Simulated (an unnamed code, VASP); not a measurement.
# ZnGeSb2 in two plane-wave programs

Wanted: the spread between two codes on one cell, functional and k mesh. The cell is invented: As first built, before any earlier steps moved the atoms: it takes the ZnGeP2 structure with some of its atoms replaced by other elements, volume scaled by an estimate. It may not be a known or stable phase. The cell comes out of the VASP series on this material, whose earlier steps may have relaxed, scaled or displaced it; both programs get it as it stands.

Program: the unnamed code. Level of theory: plane waves, with VASP 6.6.1 beside it; zone-centre phonons at PBE. Results are calculated unless marked as measured.

## 1. The structure

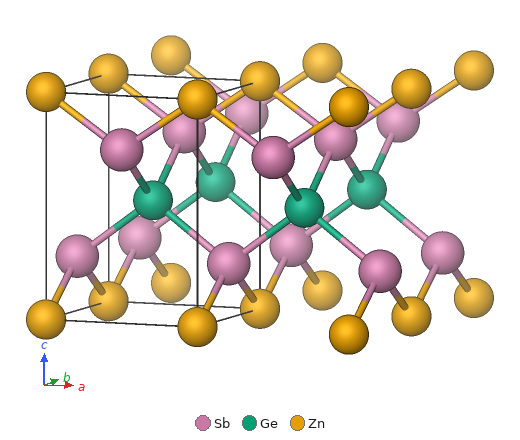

Start, viewed slightly off an axis; antimony pink, germanium teal, zinc orange. 2×2×1 cells are drawn. Some periodic images of atoms are drawn too.

Coordinates:

```cif
data_structure
_symmetry_space_group_name_H-M 'P 1'
_symmetry_Int_Tables_number 1
_cell_length_a 4.3849
_cell_length_b 4.3849
_cell_length_c 6.1358
_cell_angle_alpha 90.000
_cell_angle_beta 90.000
_cell_angle_gamma 90.000
_cell_volume 117.98
loop_
_atom_site_label
_atom_site_type_symbol
_atom_site_fract_x
_atom_site_fract_y
_atom_site_fract_z
_atom_site_occupancy
Sb1 Sb 0.00000 0.50000 0.23825 1
Sb2 Sb 0.50000 0.00000 0.76175 1
Ge3 Ge 0.50000 0.50000 0.50000 1
Zn4 Zn 0.00000 0.00000 0.00000 1
```

## 2. The unnamed code: zone-centre phonons, PBE

The unnamed code runs on its default PAW (the set named soft_2) files.

Second derivatives magnify differences that forces hide, and they need a tight electronic threshold.

input.yaml reads:

```yaml
crystal:
  lattice:
    - [4.3849205807, 0.0, 0.0]
    - [0.0, 4.3849205807, 0.0]
    - [0.0, 0.0, 6.1358124824]
  atoms:
    - { symbol: Sb, position: [0.0, 0.5, 0.2382535967] }
    - { symbol: Sb, position: [0.5, 0.0, 0.7617464033] }
    - { symbol: Ge, position: [0.5, 0.5, 0.5] }
    - { symbol: Zn, position: [0.0, 0.0, 0.0] }
hamiltonian:
  xc: pbe
  pseudopotentials: { kind: paw }
kpoints:
  mp_grid: { grid: [9, 9, 7] }
scf:
  occupations: { method: methfessel_paxton, width: 0.2 }
phonons:
  method: dfpt
  qpoints: [[0, 0, 0]]
```

Started as:

```bash
dft run input.yaml --threads 4 --pin off --max-ram 9216MiB --backend cpu --events-out ev --progress --plain --runs-dir out
```

Numbers of over 12 decimals in the logs are rounded to 6 here.

The log of the run:

```text
zone centre: on kpoints.mp_grid the ground state, and the responses unless they are solved on pairs of k-points, stand on 100 of the mesh's 567 k-points, reduced under 4 symmetry operations, with k and −k counted as one. Each operation leaves every solved displacement unchanged or reverses it
Engine: dft, aarch64-unknown-linux-gnu
Pseudopotentials: kind: paw
Pseudopotential: Sb, paw, valence charge 15, recommended cutoff 420 eV (normal), Sb.paw
Pseudopotential: Ge, paw, valence charge 14, recommended cutoff 420 eV (normal), Ge.paw
Pseudopotential: Zn, paw, valence charge 12, recommended cutoff 420 eV (normal), Zn.paw
Functional definition: PBE
  parameter kappa = 0.804
  parameter beta = 0.066725
  exchange = pbe_x(kappa = kappa, mu = beta*pi^2/3)
  correlation = pbe_c(beta = beta)
Crystal: 4 atoms, lattice volume = 117.977 Å³
Basis set: ecut = 420 eV, 2325 PW (Γ), exchange–correlation on 60×60×90 points (8 copies of the dense FFT grid, shifted against one another)
Bands: 34, of which v1, the nominal top of the filled ones, is band 28 counted from 1 (27 counted from 0)
Symmetry: 8 space group operations
k-points: 100 of 567 (irreducible under 4 space group operations, time reversal used)
Non-local potential: Sb, projectors of the file, l = 0: 2, l = 1: 2, l = 2: 2, l = 3: 2
Non-local potential: Ge, projectors of the file, l = 0: 2, l = 1: 2, l = 2: 3, l = 3: 1
Non-local potential: Zn, projectors of the file, l = 0: 2, l = 1: 2, l = 2: 3, l = 3: 1
PAW form: soft (Blöchl's): semilocal exchange-correlation on the pseudo side does not see the compensation charge
PAW one-centre angular grid: Sb, 590 points (default); XC on 64 Gauss nodes
PAW one-centre angular grid: Ge, 590 points (default); XC on 64 Gauss nodes
PAW one-centre angular grid: Zn, 590 points (default); XC on 64 Gauss nodes
Initial density: superposition of atomic densities (neutral atoms: chi_scale 0, normalization atom), corrected by the library's trained network
Initial wavefunctions: pseudopotential atomic-orbital guess
Functional: x = pbe(κ = 0.804, μ = 0.219515), c = pbe(β = 0.066725)
SCF iter   1: F=—  HF=-20582.998406 eV  |F-HF|=—  |Δ(HF+E_count)|=         —  Δρ=1.55e-3  dr2=9.10e-3  ethr=1.77e-3  ⟨swp⟩=6.3  Hψ=14397  notcnv=0
preconditioner: auto → Resta (q_TF=auto, 2.410 Å⁻¹)  ε∞=4.8  [insulator: Δε(μ)=0.155 eV  Ē_g=8.943 eV  σ=0.200 eV  W_gap=0.55  n_scr=28 (ndim 8)  ℏωp=17.4 eV  f_vac=0.092  D(μ)=0.27/eV (n_scr^D=0)  ε∞_Penn≈4.8]
SCF iter   2: F=—  HF=-20582.995141 eV  |F-HF|=—  |Δ(HF+E_count)|=   3.27e-3  S|Δr|=    0.00e0  Δρ=7.81e-4  dr2=2.18e-3  ethr=1.62e-5  ⟨swp⟩=2.8  Hψ=6871  notcnv=0
SCF iter   3: F=—  HF=-20582.994878 eV  |F-HF|=—  |Δ(HF+E_count)|=   2.63e-4  S|Δr|=    0.00e0  Δρ=4.46e-4  dr2=2.47e-4  ethr=3.89e-6  ⟨swp⟩=2.2  Hψ=5112  notcnv=0
SCF iter   4: F=—  HF=-20582.994872 eV  |F-HF|=—  |Δ(HF+E_count)|=   5.76e-6  S|Δr|=    0.00e0  Δρ=2.59e-4  dr2=7.42e-5  ethr=4.40e-7  ⟨swp⟩=2.0  Hψ=4478  notcnv=0
SCF iter   5: F=—  HF=-20582.994872 eV  |F-HF|=—  |Δ(HF+E_count)|=   6.31e-8  S|Δr|=    0.00e0  Δρ=1.09e-4  dr2=2.72e-5  ethr=1.33e-7  ⟨swp⟩=2.0  Hψ=4445  notcnv=0
SCF iter   6: F=—  HF=-20582.994885 eV  |F-HF|=—  |Δ(HF+E_count)|=   1.27e-5  S|Δr|=    0.00e0  Δρ=4.36e-5  dr2=5.32e-6  ethr=4.86e-8  ⟨swp⟩=2.0  Hψ=4375  notcnv=0
SCF iter   7: F=—  HF=-20582.994887 eV  |F-HF|=—  |Δ(HF+E_count)|=   1.62e-6  S|Δr|=    0.00e0  Δρ=1.64e-5  dr2=5.12e-7  ethr=9.51e-9  ⟨swp⟩=2.0  Hψ=5095  notcnv=0
SCF iter   8: F=—  HF=-20582.994887 eV  |F-HF|=—  |Δ(HF+E_count)|=   3.07e-7  S|Δr|=    0.00e0  Δρ=5.96e-6  dr2=5.81e-8  ethr=9.15e-10  ⟨swp⟩=2.0  Hψ=5095  notcnv=0
SCF iter   9: F=—  HF=-20582.994887 eV  |F-HF|=—  |Δ(HF+E_count)|=   1.07e-7  S|Δr|=    0.00e0  Δρ=2.01e-6  dr2=5.66e-9  ethr=1.04e-10  ⟨swp⟩=2.0  Hψ=4615  notcnv=0
SCF iter  10: F=—  HF=-20582.994887 eV  |F-HF|=—  |Δ(HF+E_count)|=   7.53e-9  S|Δr|=    0.00e0  Δρ=6.09e-7  dr2=4.69e-10  ethr=1.01e-11  ⟨swp⟩=2.0  Hψ=6115  notcnv=0
SCF iter  11: F=—  HF=-20582.994887 eV  |F-HF|=—  |Δ(HF+E_count)|=  5.38e-10  S|Δr|=    0.00e0  Δρ=1.87e-7  dr2=3.83e-11  ethr=1.00e-12  ⟨swp⟩=3.0  Hψ=5615  notcnv=0
SCF iter  12: F=-20582.994887 eV  HF=-20582.994887 eV  |F-HF|=7.28e-12  |Δ(HF+E_count)|=  3.64e-11  S|Δr|=    0.00e0  Δρ=4.37e-8  dr2=2.92e-12  ethr=1.00e-12  ⟨swp⟩=10.9  Hψ=16844  notcnv=0
SCF 1 converged in 12 iterations: F = -20582.994887 eV  dr2 = 2.92e-12
  greatest PAW one-centre occupation: 0.998 electrons in one spin orbital (limit 2), on the Ge atom at site 2 (counted from 0), in its partial waves of l = 2
DFPT response loops at Γ: preconditioner auto → Kerker (q_TF=auto, 2.410 Å⁻¹) (partly filled bands, converged f_vac=0.090); β = 1.00, the filter's whole step (`scf.mixing.beta` (0.50) is not read by the response loops under this deck's `scf.mixing.preconditioner`; to damp them name `kerker` or `kerker_dos`, under which they read `scf.mixing.beta`, and type it under 1.00, their step now; both keys bind the ground state too); Broyden in place of MSR1
SCF converged after 12 iterations
Stability not checked: this state was not tested for a lower state beside it, because cold or Methfessel-Paxton smearing, or corrected tetrahedra, fill the levels in a way that the test cannot read (fill_not_monotonic; see scf.lower_state_search)
Free energy (F): -20582.994887 eV
Harris-Foulkes:  -20582.994887 eV  (|F-HF|=7.28e-12)
Internal energy: -20582.998274 eV  (E = F + TS)
E sigma→0 (E₀):  -20582.995734 eV
Entropy (-TS):   0.003387 eV (0.847 meV/atom)
Fermi energy:    7.274431 eV
--- Per-component energies (eV) ---
  E_band       = -566.669485
  E_kinetic    = 654.774068
  E_local      = -8145.419716  (includes V_loc(G=0)·N_el)
  E_nonlocal   = 1754.197636
  E_hartree    = 3586.657677
  E_xc         = -488.538861
  E_vxc        = -307.522998  (∫ρ·V_xc dr)
  E_paw        = -12996.791669  (= ΣΔE_a)
  E_vpaw       = -1696.013708  (= ΣTr[D̂ρ^β])
  E_aug_tail   = -0.000088  (compensation charges beyond the density's cutoff)
  E_ewald      = -4947.877321
  E_smearing   = 0.003387  (= −TS)
  E_closure    = -0.000000  (closes the sum)
  Σ components = -20582.994887   (vs F -20582.994887, Δ=0.00e0)
--- Band table (eV; the first three rows and the last of 100) ---
  k-point 0: bands = [... 24 lower, 4.5705, 6.5550, 7.1664, 7.4581, 7.4581, 8.3478, 9.0688, 9.8058, ... 2 higher]
  k-point 1: bands = [... 24 lower, 4.6356, 5.9226, 7.1882, 7.1882, 7.4874, 8.4109, 9.3743, 10.1533, ... 2 higher]
  k-point 2: bands = [... 24 lower, 4.8136, 5.0002, 6.6733, 6.6733, 7.7455, 8.4273, 9.9447, 10.3245, ... 2 higher]
  k-point 99: bands = [... 24 lower, 3.4842, 4.1581, 4.4241, 4.9701, 9.3246, 10.5284, 10.7308, 11.4535, ... 2 higher]
--- Phonons (Γ-DFPT): 7 representative perturbations + reference, on 100 of 567 k-points (Σ response iterations 22) ---
  k mesh reduced under 4 symmetry operations, with k and −k counted as one. Each operation leaves every solved displacement unchanged or reverses it
  ASR residual: 6.105e-5 → 0.000e0 eV/Å²; symmetrization residual: 4.974e-5 eV/Å²
  ASR residual per site (eV/Å²): 4.67e-5 4.67e-5 6.10e-5 4.14e-5
  Γ frequencies (cm⁻¹): 0.00 0.00 0.00 47.23 47.23 146.76 163.31 186.91 186.91 202.63 202.63 217.37
  non-analytic LO–TO correction: not included (Born effective charges unavailable; polar crystals: no LO–TO splitting at Γ)
--- Phonons (arbitrary-q DFPT): 1 explicit q-point ---
  q = [0, 0, 0] (of the zone-centre solve; hermiticity 9.95e-6, symmetrization 3.36e-13): -0.00 0.00 0.00 47.23 47.23 146.76 163.31 186.91 186.91 202.63 202.63 217.37
  sum rule: each row above includes the acoustic sum rule's correction from the zone centre's row sums; it moved no ω² by more than (0.48 cm⁻¹)²
```

It took 92 s on 4 threads of Arm Neoverse V1, shared host; peak memory 1.6 GiB; 5.8 min of CPU time.

Reading the cycles: dr2 is the Hartree energy of the density residual (eV), the measure of convergence; HF is the Harris–Foulkes estimate of the energy, which meets the free energy F at convergence.

(Continued in part 2 of 3.)

[Lines on the potential files, build, host, timing and source positions are cut from VASP's logs without a mark.]

[Logs are printed without paths, hosts, clocks, repeated set-up lines and the standing remarks that a program may print on its own settings, such as how far it seeks lower states.]

[Hosts, paths, dates, database ids (printed as entryN), source tags and the programs' standing remarks are cut or masked in the printed files.]
